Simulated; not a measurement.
**AlH₃O (triplet): one geometry, many settings at distance Al1–H4 along a hydrogen transfer = 1.808 Å**

What do other methods and options give for AlH₃O (triplet) at this geometry, and how long do they take?

Program: an electronic-structure code, Gaussian basis. Level of theory: the settings change from run to run. These are calculated values, not measurements.

13 further runs of the same task are left out: 9 for a known fault of the program, 1 for a mislabelled method, 3 that didn't finish.

## Step 1: The geometry

The geometry derives from fragments relaxed apart (PBE0/def2-TZVP) and kept rigid, so it is no stationary point. A hydrogen atom is moved between rigid fragments.

5 atoms, charge 0, spin multiplicity 3.

Atoms are counted from 1 here; the program's logs count them from 0.

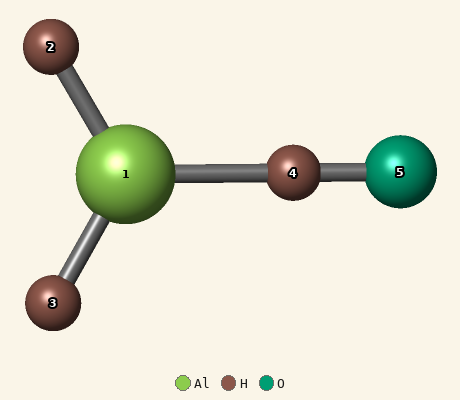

The structure; aluminium green, hydrogen brown, oxygen teal; atoms are numbered from 1 in the order of the file.

## Step 2: MP2 on ROHF/cc-pVDZ

Contents of in.yaml:

```yaml
crystal:
  periodic: [false, false, false]
  atoms:
    - {symbol: Al, position_ang: [-1.036026, 0.000000, 0.000000]}
    - {symbol: H, position_ang: [-1.828950, 1.373384, 0.000000]}
    - {symbol: H, position_ang: [-1.828950, -1.373384, 0.000000]}
    - {symbol: H, position_ang: [0.771974, 0.000000, 0.000000]}
    - {symbol: O, position_ang: [1.928974, 0.000000, 0.000000]}
basis:
  gaussian: {orbitals: cc-pVDZ}
magnetization: {spin_polarized: false, initial_magnetization: 2}
correlation: {method: mp2, electrons: outside_noble_gas}
scf: {lower_state_search: off}
```

Run with:

```sh
$ dft run in.yaml --threads 1 --pin off --events-out ev --progress --plain --max-ram 2393MiB
```

Standard output:

```text
Functional definition: HF
  name "HF"
  cite "Fock, Z. Phys. 61, 126 (1930) doi:10.1007/BF01340294"
  parent pbe
  exchange = exact_x
  correlation = 0
these checks for a lower state are left out or cut short: stability, starts, cluster_reference, orbital_swaps, neighbouring_geometries, increment
437 factors; integrals over basis functions are off by at most 2.0e-3 eV
mean field evaluation 1: about -8647.6430 eV, gradient 5.0e1 eV
mean field evaluation 2: about -8647.6604 eV, gradient 5.0e1 eV
mean field evaluation 4: about -8651.8021 eV, gradient 3.4e1 eV
mean field evaluation 8: about -8663.1621 eV, gradient 6.9e0 eV
mean field evaluation 16: about -8663.4197 eV, gradient 1.3e-3 eV
mean field -8663.41966865 eV, -318.3748005463 hartree, gradient 4.1e-6 eV, S^2 2.000000; 0 other end points of the search recorded, 0 dependent functions left out
6 core orbitals not correlated: weight in the atoms' cores, before any rotation towards them, 1.000 or more for the frozen orbitals, at most 0.000 for the correlated occupied ones
reference -8663.41966865 eV, -318.3748005463 hartree; 7, 5 occupied and 34, 36 virtual orbitals, 437 factors
second order -6.01717523 eV of doubles, -0.16866148 eV of singles
Total energy: -8669.60550537 eV, -318.6021258525 hartree
Checks for a lower state left out: stability, starts, cluster_reference, orbital_swaps, neighbouring_geometries, increment
```

It took 0.12 s on 1 thread of AMD EPYC 9R45, shared host.

## Step 3: MRCISD+Q(relaxed)(2,4)/6-31G

in.yaml: that of step 2 with these lines changed.

```diff
@@ -9,5 +9,4 @@
 basis:
-  gaussian: {orbitals: cc-pVDZ}
+  gaussian: {orbitals: 6-31G}
 magnetization: {spin_polarized: false, initial_magnetization: 2}
-correlation: {method: mp2, electrons: outside_noble_gas}
-scf: {lower_state_search: off}
+correlation: {method: fic_mrcisd_q_relaxed, electrons: outside_noble_gas, active_space: {window: {electrons: 2, orbitals: 4}}}
```

Same command.

Standard output:

```text
Functional definition: HF
  name "HF"
  cite "Fock, Z. Phys. 61, 126 (1930) doi:10.1007/BF01340294"
  parent pbe
  exchange = exact_x
  correlation = 0
309 factors; integrals over basis functions are off by at most 2.6e-4 eV
mean field evaluation 1: about -8646.0737 eV, gradient 5.0e1 eV
mean field evaluation 2: about -8646.0778 eV, gradient 5.0e1 eV
mean field evaluation 4: about -8649.8947 eV, gradient 3.6e1 eV
mean field evaluation 8: about -8661.5425 eV, gradient 6.7e0 eV
mean field evaluation 16: about -8661.7929 eV, gradient 1.9e-5 eV
mean field evaluation 32: about -8659.4769 eV, gradient 1.7e-6 eV
mean field evaluation 64: about -8661.7808 eV, gradient 1.3e0 eV
mean field evaluation 96: about -8655.8870 eV, gradient 6.7e0 eV
mean field evaluation 128: about -8661.7854 eV, gradient 8.1e-4 eV
mean field evaluation 160: about -8659.4769 eV, gradient 1.3e-6 eV
mean field -8661.79290578 eV, -318.3150181135 hartree, gradient 2.2e-6 eV, S^2 2.000000; 10 other end points of the search recorded, 0 dependent functions left out
reference -8661.79290578 eV, -318.3150181135 hartree; 13, 11 occupied and 15, 17 virtual orbitals, 309 factors
state -8661.87687657 eV, -318.3181039831 hartree
contracted CI cycle   1: correlation 0.00000000 eV, 0.0000000000 hartree, residual 1.68e1 eV
contracted CI cycle   2: correlation -3.57632601 eV, -0.1314275567 hartree, residual 4.24e0 eV
contracted CI cycle   3: correlation -3.87822018 eV, -0.1425219627 hartree, residual 1.52e0 eV
contracted CI cycle   4: correlation -3.92237416 eV, -0.1441445919 hartree, residual 6.10e-1 eV
contracted CI cycle   5: correlation -3.92978992 eV, -0.1444171158 hartree, residual 2.09e-1 eV
contracted CI cycle   6: correlation -3.93073508 eV, -0.1444518498 hartree, residual 8.94e-2 eV
contracted CI cycle   7: correlation -3.93090165 eV, -0.1444579712 hartree, residual 3.58e-2 eV
contracted CI cycle   8: correlation -3.93093016 eV, -0.1444590188 hartree, residual 1.63e-2 eV
contracted CI cycle   9: correlation -3.93093568 eV, -0.1444592219 hartree, residual 5.72e-3 eV
contracted CI cycle  10: correlation -3.93093641 eV, -0.1444592486 hartree, residual 2.35e-3 eV
contracted CI cycle  11: correlation -3.93093653 eV, -0.1444592529 hartree, residual 8.76e-4 eV
state -8661.87687657 eV, -318.3181039831 hartree; corrected -8666.10369880 eV, -318.4734368349 hartree
Total energy: -8666.10369880 eV, -318.4734368349 hartree
```

It took 0.93 s on 1 thread of AMD EPYC 9R45, shared host.

From the report: 8 determinants; active occupations 1.00, 1.00, 0.00, 0.00.

## Step 4: HF/cc-pVDZ

in.yaml: that of step 3 with these lines changed.

```diff
@@ -9,4 +9,6 @@
 basis:
-  gaussian: {orbitals: 6-31G}
-magnetization: {spin_polarized: false, initial_magnetization: 2}
-correlation: {method: fic_mrcisd_q_relaxed, electrons: outside_noble_gas, active_space: {window: {electrons: 2, orbitals: 4}}}
+  gaussian: {orbitals: cc-pVDZ}
+magnetization: {spin_polarized: true, initial_magnetization: 2}
+hamiltonian: {xc: hf}
+scf: {lower_state_search: off}
+output: {orbitals: {seedname: orbitals}}
```

The command is unchanged.

Standard output:

```text
Functional definition: HF
  name "HF"
  cite "Fock, Z. Phys. 61, 126 (1930) doi:10.1007/BF01340294"
  parent pbe
  exchange = exact_x
  correlation = 0
these checks for a lower state are left out or cut short: stability, starts, cluster_reference, orbital_swaps, neighbouring_geometries, increment
437 factors; integrals over basis functions are off by at most 2.0e-3 eV
mean field evaluation 1: about -8656.9119 eV, gradient 2.5e1 eV
mean field evaluation 2: about -8656.9362 eV, gradient 2.5e1 eV
mean field evaluation 4: about -8663.4284 eV, gradient 5.0e0 eV
mean field evaluation 8: about -8663.7453 eV, gradient 5.9e-1 eV
mean field evaluation 16: about -8663.7550 eV, gradient 2.2e-6 eV
mean field -8663.75499135 eV, -318.3871234281 hartree, gradient 3.0e-6 eV, S^2 2.037113; 0 other end points of the search recorded, 0 dependent functions left out
reference -8663.75499135 eV, -318.3871234281 hartree; 13, 11 occupied and 34, 36 virtual orbitals, 437 factors
Total energy: -8663.75499135 eV, -318.3871234281 hartree
Checks for a lower state left out: stability, starts, cluster_reference, orbital_swaps, neighbouring_geometries, increment
```

Wall time 0.15 s (1 thread of AMD EPYC 9R45, shared host).

From the report: ⟨S²⟩ of the determinant 2.037 (pure triplet: 2.00).

## Step 5: CCSD(T)/cc-pVDZ

in.yaml: that of step 4 with these lines changed.

```diff
@@ -9,6 +9,6 @@
 basis:
-  gaussian: {orbitals: cc-pVDZ}
+  gaussian: {orbitals: cc-pVDZ, point_charges: [{charge: -1.00, position_ang: [6.581, 0.587, 0.142]}]}
 magnetization: {spin_polarized: true, initial_magnetization: 2}
-hamiltonian: {xc: hf}
-scf: {lower_state_search: off}
-output: {orbitals: {seedname: orbitals}}
+hamiltonian: {xc: {name: B3LYP}}
+correlation: {method: ccsd_t, electrons: outside_noble_gas}
+scf: {omitted_lower_state_checks: [cluster_reference]}
```

Same command.

Standard output:

```text
Functional definition: B3LYP
  name "B3LYP"
  cite "Stephens, Devlin, Chabalowski & Frisch, J. Phys. Chem. 98, 11623 (1994) doi:10.1021/j100096a001"
  cite "Becke, Phys. Rev. A 38, 3098 (1988) doi:10.1103/PhysRevA.38.3098"
  cite "Lee, Yang & Parr, Phys. Rev. B 37, 785 (1988) doi:10.1103/PhysRevB.37.785"
  cite "Vosko, Wilk & Nusair, Can. J. Phys. 58, 1200 (1980) doi:10.1139/p80-159"
  parameter a0 = 0.2
  parameter ax = 0.72
  parameter ac = 0.81
  exchange = (1 - a0 - ax)*slater_x + ax*b88_x + a0*exact_x
  correlation = (1 - ac)*vwn_rpa_c + ac*lyp_c
these checks for a lower state are left out or cut short: cluster_reference
437 factors; integrals over basis functions are off by at most 1.9e-3 eV
mean field evaluation 1: about -8687.1630 eV, gradient 1.6e1 eV
mean field evaluation 2: about -8687.2010 eV, gradient 1.6e1 eV
mean field evaluation 4: about -8688.4168 eV, gradient 3.1e0 eV
mean field evaluation 8: about -8688.4836 eV, gradient 2.1e-1 eV
mean field evaluation 16: about -8688.4840 eV, gradient 8.0e-3 eV
mean field evaluation 32: about -8688.4791 eV, gradient 4.4e-2 eV
mean field -8688.48489976 eV, -319.2959307994 hartree, gradient 3.0e-6 eV, S^2 2.008024; 2 other end points of the search recorded, 0 dependent functions left out
6 core orbitals not correlated: weight in the atoms' cores, before any rotation towards them, 1.000 or more for the frozen orbitals, at most 0.000 for the correlated occupied ones
reference -8663.14155687 eV, -318.3645801266 hartree; 7, 5 occupied and 34, 36 virtual orbitals, 437 factors
second order -6.17375896 eV of doubles, -0.24976588 eV of singles
cycle   1  -6.86087914 eV  change   -4.4e-1 eV  update   7.1e-2
cycle   2  -7.04944384 eV  change   -1.9e-1 eV  update   2.9e-2
cycle   3  -7.13817401 eV  change   -8.9e-2 eV  update   1.1e-2
cycle   4  -7.14173342 eV  change   -3.6e-3 eV  update   3.7e-3
cycle   5  -7.14184664 eV  change   -1.1e-4 eV  update   1.9e-3
cycle   6  -7.14216600 eV  change   -3.2e-4 eV  update   7.7e-4
cycle   7  -7.14215852 eV  change    7.5e-6 eV  update   3.7e-4
cycle   8  -7.14216665 eV  change   -8.1e-6 eV  update   1.6e-4
cycle   9  -7.14220947 eV  change   -4.3e-5 eV  update   6.2e-5
cycle  10  -7.14220688 eV  change    2.6e-6 eV  update   2.5e-5
cycle  11  -7.14220509 eV  change    1.8e-6 eV  update   1.3e-5
perturbative correction -0.13279705 eV, -0.0048802014 hartree
Total energy: -8670.41655900 eV, -318.6319315240 hartree
Checks for a lower state left out: cluster_reference
```

Run time: 2.2 s. Hardware: 1 thread of AMD EPYC 9R45, shared host.

From the report: ⟨S²⟩ of the determinant 2.008 (pure triplet: 2.00); correlation -7.2750 eV; T1 0.016; largest double amplitude 0.05. The orbitals are Kohn-Sham ones, so correlation energy and T1 don't compare with those on Hartree-Fock orbitals.

## Step 6: MP2 on ROHF/cc-pVDZ

Contents of in.yaml:

```yaml
crystal:
  periodic: [false, false, false]
  atoms:
    - {symbol: Al, position_ang: [-1.036026, 0.000000, 0.000000]}
    - {symbol: H, position_ang: [-1.828950, 1.373384, 0.000000]}
    - {symbol: H, position_ang: [-1.828950, -1.373384, 0.000000]}
    - {symbol: H, position_ang: [0.771974, 0.000000, 0.000000]}
    - {symbol: O, position_ang: [1.928974, 0.000000, 0.000000]}
basis:
  gaussian: {orbitals: cc-pVDZ}
magnetization: {spin_polarized: false, initial_magnetization: 2}
correlation: {method: mp2, electrons: outside_noble_gas}
accuracy: high
output: {forces: true}
```

Same command.

Standard output:

```text
Functional definition: HF
  name "HF"
  cite "Fock, Z. Phys. 61, 126 (1930) doi:10.1007/BF01340294"
  parent pbe
  exchange = exact_x
  correlation = 0
945 factors; integrals over basis functions are off by at most 1.2e-8 eV
mean field evaluation 1: about -8647.6421 eV, gradient 5.0e1 eV
mean field evaluation 2: about -8647.6597 eV, gradient 5.0e1 eV
mean field evaluation 4: about -8651.8027 eV, gradient 3.4e1 eV
mean field evaluation 8: about -8663.1628 eV, gradient 6.9e0 eV
mean field evaluation 16: about -8663.4197 eV, gradient 1.2e-3 eV
mean field evaluation 32: about -8663.4123 eV, gradient 1.1e-7 eV
mean field evaluation 64: about -8663.4127 eV, gradient 2.7e-1 eV
mean field evaluation 96: about -8656.5123 eV, gradient 4.6e0 eV
mean field evaluation 128: about -8663.4192 eV, gradient 8.8e-3 eV
mean field evaluation 160: about -8655.6127 eV, gradient 1.6e1 eV
mean field evaluation 192: about -8656.5843 eV, gradient 1.0e0 eV
mean field evaluation 224: about -8663.4123 eV, gradient 4.8e-6 eV
mean field evaluation 256: about -8663.4197 eV, gradient 1.5e-7 eV
mean field -8663.41972509 eV, -318.3748026203 hartree, gradient 2.8e-8 eV, S^2 2.000000; 13 other end points of the search recorded, 0 dependent functions left out
mean field evaluation 288: about -8663.7536 eV, gradient 1.1e-2 eV
mean field evaluation 320: about -8663.7479 eV, gradient 1.7e-2 eV
6 core orbitals not correlated: weight in the atoms' cores, before any rotation towards them, 1.000 or more for the frozen orbitals, at most 0.000 for the correlated occupied ones
reference -8663.41972509 eV, -318.3748026203 hartree; 7, 5 occupied and 34, 36 virtual orbitals, 945 factors
second order -6.01722603 eV of doubles, -0.16866171 eV of singles
the calculation of the forces begins
Total energy: -8669.60561283 eV, -318.6021298016 hartree
Atom 0 at    -1.036026     0.000000     0.000000 Å, force    -0.898836     0.000000    -0.000000 eV/Å
Atom 1 at    -1.828950     1.373384     0.000000 Å, force     0.020119     0.067257     0.000000 eV/Å
Atom 2 at    -1.828950    -1.373384     0.000000 Å, force     0.020119    -0.067257     0.000000 eV/Å
Atom 3 at     0.771974     0.000000     0.000000 Å, force     1.874891     0.000000     0.000000 eV/Å
Atom 4 at     1.928974     0.000000     0.000000 Å, force    -1.016292    -0.000000    -0.000000 eV/Å
Dipole moment:    -0.327905    -0.000000     0.000000 e Å
```

Wall time 1.9 s (1 thread of AMD EPYC 9R45, shared host).

## Step 7: MP2 on UHF/cc-pVDZ

in.yaml: that of step 6 with these lines changed.

```diff
@@ -10,5 +10,3 @@
   gaussian: {orbitals: cc-pVDZ}
-magnetization: {spin_polarized: false, initial_magnetization: 2}
-correlation: {method: mp2, electrons: outside_noble_gas}
-accuracy: high
-output: {forces: true}
+magnetization: {spin_polarized: true, initial_magnetization: 2}
+correlation: {method: mp2, electrons: all}
```

Launched as before.

Standard output:

```text
Functional definition: HF
  name "HF"
  cite "Fock, Z. Phys. 61, 126 (1930) doi:10.1007/BF01340294"
  parent pbe
  exchange = exact_x
  correlation = 0
437 factors; integrals over basis functions are off by at most 2.0e-3 eV
mean field evaluation 1: about -8656.9119 eV, gradient 2.5e1 eV
mean field evaluation 2: about -8656.9362 eV, gradient 2.5e1 eV
mean field evaluation 4: about -8663.4284 eV, gradient 5.0e0 eV
mean field evaluation 8: about -8663.7453 eV, gradient 5.9e-1 eV
mean field evaluation 16: about -8663.7550 eV, gradient 2.2e-6 eV
mean field evaluation 32: about -8661.1197 eV, gradient 2.1e-6 eV
mean field evaluation 64: about -8658.8557 eV, gradient 2.8e-6 eV
mean field evaluation 96: about -8659.2136 eV, gradient 2.4e0 eV
mean field evaluation 128: about -8663.7470 eV, gradient 1.6e0 eV
mean field evaluation 160: about -8656.1525 eV, gradient 1.3e1 eV
mean field evaluation 192: about -8663.7550 eV, gradient 1.5e-4 eV
mean field -8663.75499135 eV, -318.3871234281 hartree, gradient 3.0e-6 eV, S^2 2.037113; 11 other end points of the search recorded, 0 dependent functions left out
reference -8663.75499135 eV, -318.3871234281 hartree; 13, 11 occupied and 34, 36 virtual orbitals, 437 factors
second order -5.94821441 eV of doubles, -0.00000000 eV of singles
Total energy: -8669.70320576 eV, -318.6057162759 hartree
```

It took 0.69 s on 1 thread of AMD EPYC 9R45, shared host.

From the report: ⟨S²⟩ of the determinant 2.037 (pure triplet: 2.00).

[end of part 1 of 2]
